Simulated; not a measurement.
# Te2Pt (P-3m1): electron–phonon coupling and resistivity, part 2 of 3

Wanted: the electron–phonon coupling λ, α²F(ω) and the phonon-limited resistivity of Te2Pt (P-3m1), on meshes from cheap to dear.

DFT PBE, scalar-relativistic, plane waves, PAW; PAW set soft_1.

So far. Step 3 (Relaxing cell and atoms): The largest force is now 2.1e-6 eV/Å and the largest stress component 0.0058 GPa. Step 4 (Tight relaxation): The largest force is now 2.8e-4 eV/Å and the largest stress component 0.0036 GPa, small enough for phonons. The relaxed cell has a = 4.092, c = 5.354 Å (conventional setting).

### 5. Resistivity: q 3×3×2, k 6×6×4, scattering 12×12×8

Phonons, couplings and the Boltzmann equation in one run.

File input.yaml:

```yaml
crystal:
  lattice:
    - [4.0915268624, 0.0, 0.0]
    - [-2.0457634312, 3.5433662031, 0.0]
    - [0.0, 0.0, 5.3537295375]
  atoms:
    - { symbol: Te, position: [0.3333333333, 0.6666666667, 0.2542326741] }
    - { symbol: Te, position: [0.6666666667, 0.3333333333, 0.7457673259] }
    - { symbol: Pt, position: [0.0, 0.0, 0.0] }
kpoints:
  mp_grid: { grid: [6, 6, 4] }
hamiltonian:
  xc: pbe
  pseudopotentials: { kind: paw, paw: { folder: soft_1 } }
scf:
  occupations: { method: methfessel_paxton, width: 0.2 }
output:
  eigenvalues: true
phonons:
  method: dfpt
  qmesh: [3, 3, 2]
  temperatures: { t_max: 1000, t_step: 50 }
  qpath:
    path:
      - [[0.0, 0.0, 0.0], [0.5, 0.0, 0.0], [0.33333333, 0.33333333, 0.0], [0.0, 0.0, 0.0], [0.0, 0.0, 0.5], [0.5, 0.0, 0.5], [0.33333333, 0.33333333, 0.5], [0.0, 0.0, 0.5]]
      - [[0.5, 0.0, 0.5], [0.5, 0.0, 0.0]]
    npoints: 6
  electrical_resistivity:
    mesh: [12, 12, 8]
    temperatures: [20.0, 50.0, 80.0, 100.0, 150.0, 200.0, 273.0, 300.0, 400.0, 500.0, 600.0, 800.0]
  superconductivity: { mesh: [12, 12, 8] }
```

The run is started by

```console
$ dft run input.yaml --threads 16 --pin off --max-ram 92160MiB --backend cuda --events-out ev --progress --plain --runs-dir out --max-vram 78GiB
```

Numbers of over 12 decimals in the logs are rounded to 6 here.

What it wrote:

```text
Warning: phonons: the dynamical matrix that this run interpolates holds no multipole term above the dipole-dipole one, and a site of this crystal is no centre of inversion, so its interpolated transverse optical and acoustic branches and sound speeds can stay off near Gamma, and the density of states and the thermodynamics with them. What a run solves at a wave vector of phonons.qpoints, Gamma apart, where the deck admits one, is free of this, and under fd what a larger phonons.supercell samples
[...]
Crystal: 3 atoms, lattice volume = 77.617 Å³
Basis set: ecut = 420 eV, 1553 PW (Γ), exchange–correlation on 60×60×72 points (8 copies of the dense FFT grid, shifted against one another)
Bands: 30, of which v1, the nominal top of the filled ones, is band 25 counted from 1 (24 counted from 0)
Symmetry: 12 space group operations
k-points: 24 of 144
[...]
SCF iter   1: F=—  HF=-26486.956629 eV  |F-HF|=—  |Δ(HF+E_count)|=         —  Δρ=7.59e-2  dr2=6.05e0  ethr=3.10e-3  ⟨swp⟩=7.9  Hψ=3357  notcnv=0
[...]
SCF iter   2: F=—  HF=-26486.643625 eV  |F-HF|=—  |Δ(HF+E_count)|=   3.13e-1  S|Δr|=    0.00e0  Δρ=5.36e-2  dr2=3.08e0  ethr=3.10e-3  ⟨swp⟩=3.0  Hψ=1744  notcnv=0
[...]
SCF iter  10: F=-26485.985076 eV  HF=-26485.985076 eV  |F-HF|=1.46e-11  |Δ(HF+E_count)|=  5.31e-10  S|Δr|=    0.00e0  Δρ=1.26e-7  dr2=7.74e-12  ethr=1.00e-12  ⟨swp⟩=6.0  Hψ=4289  notcnv=0
SCF 1 converged in 10 iterations: F = -26485.985076 eV  dr2 = 7.74e-12
[...]
SCF iter   1: F=—  HF=-26485.984829 eV  |F-HF|=—  |Δ(HF+E_count)|=         —  Δρ=3.42e-6  dr2=4.46e-9  ethr=1.30e-7  ⟨swp⟩=3.4  Hψ=5244  notcnv=0
eigensolver tolerance schedule: the retry pair's looser diagonalisation over-reported the residual by 14576.80 of it (diagonalisation noise at 1.57 of the residual, at the tolerance the schedule requests for it); recorded, not acted on — ethr = c·dr2/N_el stays at c = 1.0e-1
[...]
SCF iter   2: F=—  HF=-26485.985076 eV  |F-HF|=—  |Δ(HF+E_count)|=   2.47e-4  S|Δr|=    0.00e0  Δρ=5.09e-6  dr2=1.26e-8  ethr=8.92e-12  ⟨swp⟩=4.2  Hψ=1967  notcnv=0
[...]
SCF iter   7: F=-26485.985076 eV  HF=-26485.985076 eV  |F-HF|=7.28e-12  |Δ(HF+E_count)|=  2.91e-11  S|Δr|=    0.00e0  Δρ=6.55e-8  dr2=1.65e-12  ethr=1.00e-12  ⟨swp⟩=3.8  Hψ=2793  notcnv=0
SCF 2 converged in 7 iterations: F = -26485.985076 eV  dr2 = 1.65e-12
[...]
SCF 3 converged in 10 iterations: F = -26485.985076 eV  dr2 = 7.74e-12
[...]
SCF converged after 10 iterations
[...]
Hall coefficient in a weak field at 50 K (a third of the trace): -6.722e-10 m³/C (as a tensor it moves by 22.2 % between the two finest meshes); by each state's relaxation time: -7.038e-10 m³/C; by a constant relaxation time: -7.099e-10 m³/C
  mean free path at 80 K (of a tensor a third of its trace): 47.7 nm by what each carries, 41.1 by the Fermi surface alone
[...]
the resistivity times a path that all electrons share, by the Fermi surface of the deck's mesh alone (a third of the trace): 1.933e-15 Ω·m²
  not converged in the mesh (λ; λ_tr; the resistivity at 20 K by 38.69 %; the resistivity at 50 K by 45.39 %; the resistivity at 80 K by 46.51 %; the resistivity at 100 K by 46.56 %; the resistivity at 150 K by 46.29 %; the resistivity at 200 K by 45.88 %; the resistivity at 273 K by 45.27 %; the resistivity at 300 K by 45.05 %; the resistivity at 400 K by 44.29 %; the resistivity at 500 K by 43.57 %; the resistivity [...]
  vibrations of 18 cells: unjudged by the run; compare a larger repeat
  the changes of the potential over all sites missed a rigid shift's by 0.00 % (the site terms' by 0.00 %)
  at the force constants' own smearing the fine mesh and the k-points of their solves give squared frequencies that differ by 24.7 % of the larger at the most, at (0, 0, -0.5)
--- Superconductivity: potentials and phonons of a 3×3×2 supercell ---
           mesh         λ    ħω_log (meV)  μ* declared at (meV)
        12×12×8    0.3487          10.975               12.943
          6×6×4    0.2598          10.665               12.886
  λ by the species' shares of the modes' patterns: Te 0.2433, Pt 0.1054
  with the Fermi level up to 20.5 meV (the hardest mode) off, states and modes as they are: density of states 0.5788 to 0.6664 /eV of one spin and cell, λ 0.3162 to 0.3687
  transition temperature on the deck's mesh (K), isotropic and anisotropic, restricted to the Fermi surface (FSR) and over the full bandwidth (FBW), and the last with the density of states resolved in a narrower window:
        μ*   McMillan   Allen–Dynes      iso. FSR      iso. FBW    aniso. FSR    aniso. FBW  narrow window
      0.08      0.401         0.406         0.363         0.364         0.404         0.405          0.405
      0.10      0.220         0.223         0.193         0.193         0.224         0.225          0.225
      0.12      0.105         0.106    none_found    none_found         0.111         0.111          0.111
      0.13      0.068         0.068    none_found    none_found    none_found    none_found     none_found
      0.14      0.041         0.041    none_found    none_found    none_found    none_found     none_found
      0.16      0.012         0.012    none_found    none_found    none_found    none_found     none_found
      0.20      0.000         0.000    none_found    none_found    none_found    none_found     none_found
  none_found: no transition down to 0.1 K
  isotope coefficients −∂ln Tc/∂ln M under μ* = 0.13, the force constants as they are, of the isotropic transitions restricted to the Fermi surface and over the full bandwidth: Te - and -, Pt - and -
  gaps at the Fermi level over the full bandwidth under μ* = 0.1, 0.056 K: 0.019 to 0.051 meV
  not converged in the mesh (λ): between neighbouring meshes, the two finest first, λ moves by 25.50 % and the anisotropic transition temperature over the full bandwidth at μ* = 0.13 by nothing (neither mesh has one); converged means that the two finest part by at most 2.00 % and 5.00 %
  vibrations of 18 cells: unjudged by the run; compare a larger repeat
[...]
```

Wall time 29 s (1 × NVIDIA GB200 with 16 threads of Arm Neoverse V2, shared host); peak memory 3.5 GiB; 3.5 min of CPU time.

In the SCF lines HF is the Harris–Foulkes energy and dr2 the Hartree energy of the density residual, in eV; the loop may stop once dr2 is under the threshold and the program's other checks hold. Hψ counts applications of the Hamiltonian.

Numbers from this step:

* zero-point energy: 0.06480 eV/cell
* share of imaginary modes in the plain interpolation between solved wavevectors: 0
* highest frequency, solved or plainly interpolated: 165.1 cm⁻¹
* Debye temperature (second moment): 228 K
* resistivity at 300 K: 22.99 μΩ cm, mean of the axes
* coupling constant λ: 0.3487
* density of states at the Fermi level: 0.6323 states/eV a spin and cell
* log mean phonon energy ħω_log: 10.98 meV
* transport coupling constant λ_tr: 0.3705, 0.3705, 0.3607 (xx, yy, zz)
* Drude plasma energy: 4.311, 4.311, 4.102 eV (xx, yy, zz)
* resistivity times mean free path: 18.84, 18.84, 20.3 × 10⁻¹⁶ Ω m² (xx, yy, zz)
* second-moment phonon energy ħω₂: 12.94 meV

Some points of the scattering mesh along the symmetry lines, up to three branches each (those of largest λ), at most 39 rows; the frequencies are those of the scattering step, which can differ from the solved and plainly interpolated ones; single rows converge slowly. Mode couplings:

| q1 | q2 | q3 | branch | ħω (meV) | λ_q | half width (meV) |
| --- | --- | --- | --- | --- | --- | --- |
| 0.4167 | 0.1667 | 0 | 2 | 10.32 | 0.108 | 0.0229 |
| 0.4167 | 0.1667 | 0 | 3 | 11.89 | 0.118 | 0.0333 |
| 0.4167 | 0.1667 | 0 | 4 | 12.7 | 0.0904 | 0.029 |
| 0 | 0 | 0.125 | 1 | 1.42 | 0.202 | 8.13e-4 |
| 0 | 0 | 0.125 | 2 | 1.42 | 0.202 | 8.13e-4 |
| 0 | 0 | 0.125 | 4 | 12.87 | 0.151 | 0.0495 |
| 0.3333 | 0 | 0.5 | 1 | 6.09 | 0.111 | 0.00819 |
| 0.3333 | 0 | 0.5 | 3 | 10.24 | 0.0771 | 0.0161 |
| 0.3333 | 0 | 0.5 | 4 | 12.79 | 0.0612 | 0.0199 |
| 0.1667 | 0.1667 | 0.5 | 1 | 5.52 | 0.077 | 0.00466 |
| 0.1667 | 0.1667 | 0.5 | 3 | 8.86 | 0.0605 | 0.00944 |
| 0.1667 | 0.1667 | 0.5 | 4 | 14.45 | 0.0505 | 0.021 |
| 0.5 | 0 | 0 | 1 | 9.25 | 0.0989 | 0.0168 |
| 0.5 | 0 | 0 | 3 | 11.93 | 0.119 | 0.0337 |
| 0.5 | 0 | 0 | 4 | 13.28 | 0.0645 | 0.0226 |

By its own test the run is not converged in the mesh. λ = 0.349 and 23.0 μΩ cm at 300 K. The run's own test puts 45 % between its two finest meshes on the component of the resistivity at 300 K that moves most, so it is not converged. By the run's own test λ moves by 26 % between its two finest scattering meshes.

### 6. Electron–phonon run: q 3×3×2, k 9×9×6, scattering 12×12×8

The next rung changes the k mesh of the density and its response.

input.yaml: that of step 5 with these lines changed.

```diff
@@ -10,3 +10,3 @@
 kpoints:
-  mp_grid: { grid: [6, 6, 4] }
+  mp_grid: { grid: [9, 9, 6] }
 hamiltonian:
```

The mesh is denser.

What it wrote:

```text
[...]
Crystal: 3 atoms, lattice volume = 77.617 Å³
Basis set: ecut = 420 eV, 1553 PW (Γ), exchange–correlation on 60×60×72 points (8 copies of the dense FFT grid, shifted against one another)
Bands: 30, of which v1, the nominal top of the filled ones, is band 25 counted from 1 (24 counted from 0)
Symmetry: 12 space group operations
k-points: 62 of 486
[...]
0.13      0.055         0.056    none_found    none_found    none_found    none_found     none_found
      0.14      0.032         0.033    none_found    none_found    none_found    none_found     none_found
      0.16      0.009         0.009    none_found    none_found    none_found    none_found     none_found
      0.20      0.000         0.000    none_found    none_found    none_found    none_found     none_found
  none_found: no transition down to 0.1 K
[...]
vibrations of 18 cells: unjudged by the run; compare a larger repeat
[...]
[key lines of the parts left out:]
SCF converged after 11 iterations
```

Elapsed: 28 s, on 1 × NVIDIA GB200 with 16 threads; peak memory 3.5 GiB; 3.5 min of CPU time.

This step gave:

* zero-point energy: 0.06423 eV/cell
* highest frequency, solved or plainly interpolated: 166.7 cm⁻¹
* Debye temperature (second moment): 226 K
* resistivity at 300 K: 22.73 μΩ cm, mean of the axes
* coupling constant λ: 0.3421
* density of states at the Fermi level: 0.6303 states/eV a spin and cell
* log mean phonon energy ħω_log: 11.02 meV
* transport coupling constant λ_tr: 0.3648, 0.3648, 0.3546 (xx, yy, zz)
* Drude plasma energy: 4.3, 4.3, 4.091 eV (xx, yy, zz)
* resistivity times mean free path: 18.92, 18.92, 20.39 × 10⁻¹⁶ Ω m² (xx, yy, zz)
* second-moment phonon energy ħω₂: 13.00 meV

The Eliashberg function α²F has structure finer than the step of the table below, so its rows give means over 1 meV, whole bins alone (the curve runs from 0.08 to 20.4 meV). Peaks (meV: height): α²F 11.9: 0.242, 13.4: 0.426, 15.0: 0.217, 17.6: 0.370, 18.5: 0.426, 19.8: 0.295; α²F tr 11.9: 0.281, 13.4: 0.410, 15.0: 0.213, 17.6: 0.411, 18.5: 0.486, 19.8: 0.348.

The Eliashberg function α²F by phonon energy; means over each step:

| phonon energy (meV) | α²F | α²F tr |
| --- | --- | --- |
| 1 | 2.5e-4 | 2.5e-4 |
| 2 | 0.00270 | 0.00272 |
| 3 | 0.00762 | 0.00810 |
| 4 | 0.0220 | 0.0255 |
| 5 | 0.0359 | 0.0427 |
| 6 | 0.0424 | 0.0469 |
| 7 | 0.0558 | 0.0595 |
| 8 | 0.0881 | 0.0906 |
| 9 | 0.0929 | 0.0956 |
| 10 | 0.0737 | 0.0692 |
| 11 | 0.0940 | 0.0890 |
| 12 | 0.178 | 0.199 |
| 13 | 0.269 | 0.250 |
| 14 | 0.261 | 0.269 |
| 15 | 0.153 | 0.154 |
| 16 | 0.00513 | 0.00488 |
| 17 | 0.0787 | 0.0865 |
| 18 | 0.215 | 0.240 |
| 19 | 0.242 | 0.269 |

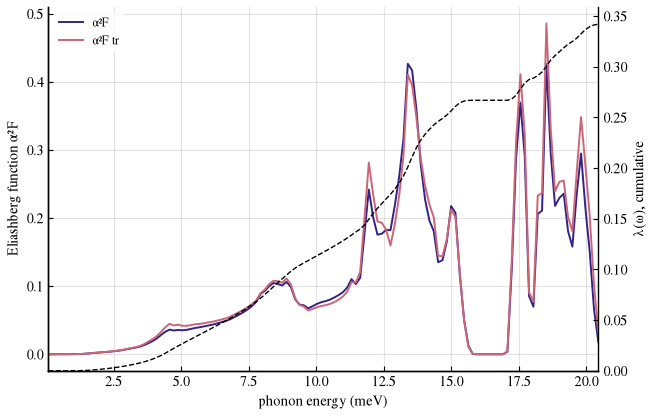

Eliashberg function α²F against phonon energy. The dashed line is the running λ.

By its own test the run is not converged in the mesh. λ = 0.342 and 22.7 μΩ cm at 300 K, against 0.349 and 23.0 in the run with q 3×3×2, k 6×6×4, scattering 12×12×8 (-1.9 % and -1.1 %). The run's own test puts 45 % between its two finest meshes on the component of the resistivity at 300 K that moves most, more than that change; on the next coarser mesh the mean ρ changes by -0.6 % between the two runs, against -1.1 % on the finest. By the run's own test λ moves by 25 % between its two finest scattering meshes.

### 7. Electron–phonon run: q 3×3×3, k 9×9×6, scattering 18×18×12

The next rung changes the q mesh, which sets the reach of the force constants and couplings; the scattering mesh, which samples the Fermi surface.

input.yaml: that of step 6 with these lines changed.

```diff
@@ -20,3 +20,3 @@
   method: dfpt
-  qmesh: [3, 3, 2]
+  qmesh: [3, 3, 3]
   temperatures: { t_max: 1000, t_step: 50 }
@@ -28,4 +28,4 @@
   electrical_resistivity:
-    mesh: [12, 12, 8]
+    mesh: [18, 18, 12]
     temperatures: [20.0, 50.0, 80.0, 100.0, 150.0, 200.0, 273.0, 300.0, 400.0, 500.0, 600.0, 800.0]
-  superconductivity: { mesh: [12, 12, 8] }
+  superconductivity: { mesh: [18, 18, 12] }
```

What it wrote:

```text
[...]
Crystal: 3 atoms, lattice volume = 77.617 Å³
Basis set: ecut = 420 eV, 1553 PW (Γ), exchange–correlation on 60×60×72 points (8 copies of the dense FFT grid, shifted against one another)
Bands: 30, of which v1, the nominal top of the filled ones, is band 25 counted from 1 (24 counted from 0)
Symmetry: 12 space group operations
k-points: 62 of 486
[...]
0.13      0.090         0.091    none_found    none_found    none_found    none_found     none_found
      0.14      0.057         0.057    none_found    none_found    none_found    none_found     none_found
      0.16      0.018         0.018    none_found    none_found    none_found    none_found     none_found
      0.20      0.000         0.000    none_found    none_found    none_found    none_found     none_found
  none_found: no transition down to 0.1 K
[...]
vibrations of 27 cells: unjudged by the run; compare a larger repeat
[...]
[key lines of the parts left out:]
SCF converged after 11 iterations
```

Run time: 58 s. Hardware: 1 × NVIDIA GB200 with 16 threads; peak memory 3.8 GiB; 7.5 min of CPU time.

Numbers from this step:

| Item | Value |
| --- | --- |
| zero-point energy | 0.06431 eV/cell |
| highest frequency, solved or plainly interpolated | 166.8 cm⁻¹ |
| resistivity at 300 K | 24.29 μΩ cm, mean of the axes |
| coupling constant λ | 0.3585 |
| density of states at the Fermi level | 0.6611 states/eV a spin and cell |
| transport coupling constant λ_tr | 0.3816, 0.3816, 0.3688 (xx, yy, zz) |
| Drude plasma energy | 4.283, 4.283, 4.075 eV (xx, yy, zz) |
| resistivity times mean free path | 18.6, 18.6, 19.23 × 10⁻¹⁶ Ω m² (xx, yy, zz) |
| second-moment phonon energy ħω₂ | 13.01 meV |

By its own test the run is not converged in the mesh. λ = 0.358 and 24.3 μΩ cm at 300 K, against 0.342 and 22.7 in the run with q 3×3×2, k 9×9×6, scattering 12×12×8 (+4.8 % and +6.9 %). The run's own test puts 16 % between its two finest meshes on the component of the resistivity at 300 K that moves most, more than that change. By the run's own test λ moves by 13 % between its two finest scattering meshes.

### 8. Electron–phonon run: q 3×3×3, k 15×15×9, scattering 24×24×16

The next rung changes the k mesh of the density and its response; the scattering mesh, which samples the Fermi surface.

input.yaml: that of step 7 with these lines changed.

```diff
@@ -10,3 +10,3 @@
 kpoints:
-  mp_grid: { grid: [9, 9, 6] }
+  mp_grid: { grid: [15, 15, 9] }
 hamiltonian:
@@ -28,4 +28,4 @@
   electrical_resistivity:
-    mesh: [18, 18, 12]
+    mesh: [24, 24, 16]
     temperatures: [20.0, 50.0, 80.0, 100.0, 150.0, 200.0, 273.0, 300.0, 400.0, 500.0, 600.0, 800.0]
-  superconductivity: { mesh: [18, 18, 12] }
+  superconductivity: { mesh: [24, 24, 16] }
```

What it wrote:

```text
[...]
Crystal: 3 atoms, lattice volume = 77.617 Å³
Basis set: ecut = 420 eV, 1553 PW (Γ), exchange–correlation on 60×60×72 points (8 copies of the dense FFT grid, shifted against one another)
Bands: 30, of which v1, the nominal top of the filled ones, is band 25 counted from 1 (24 counted from 0)
Symmetry: 12 space group operations
k-points: 211 of 2025
[...]
0.20      0.001         0.001    none_found    none_found    none_found    none_found     none_found
  none_found: no transition down to 0.1 K
[...]
not converged in the mesh (λ, the transition temperature): between neighbouring meshes, the two finest first, λ moves by 6.12 % and 24.53 % and the anisotropic transition temperature over the full bandwidth at μ* = 0.13 by (not known) and nothing (neither mesh has one); converged means that the two finest part by at most 2.00 % and 5.00 %
  vibrations of 27 cells: unjudged by the run; compare a larger repeat
[...]
[key lines of the parts left out:]
SCF converged after 11 iterations
```

Elapsed: 96 s, on 1 × NVIDIA GB200 with 16 threads; peak memory 5.5 GiB.

Numbers from this step:

```
zero-point energy                                 : 0.06420 eV/cell
highest frequency, solved or plainly interpolated : 166.3 cm⁻¹
resistivity at 300 K                              : 24.88 μΩ cm, mean of the axes
coupling constant λ                               : 0.3642
density of states at the Fermi level              : 0.6692 states/eV a spin and cell
log mean phonon energy ħω_log                     : 10.92 meV
transport coupling constant λ_tr                  : 0.3876, 0.3876, 0.3722 (xx, yy, zz)
Drude plasma energy                               : 4.271, 4.271, 4.018 eV (xx, yy, zz)
resistivity times mean free path                  : 18.4, 18.4, 19.41 × 10⁻¹⁶ Ω m² (xx, yy, zz)
second-moment phonon energy ħω₂                   : 12.98 meV
```

[end of part 2 of 3]

[Logs are printed without paths, hosts, clocks, repeated set-up lines and the standing remarks that a program may print on its own settings, such as how far it seeks lower states.]

[Hosts, paths, dates, database ids (printed as entryN), source tags and the programs' standing remarks are cut or masked in the printed files.]
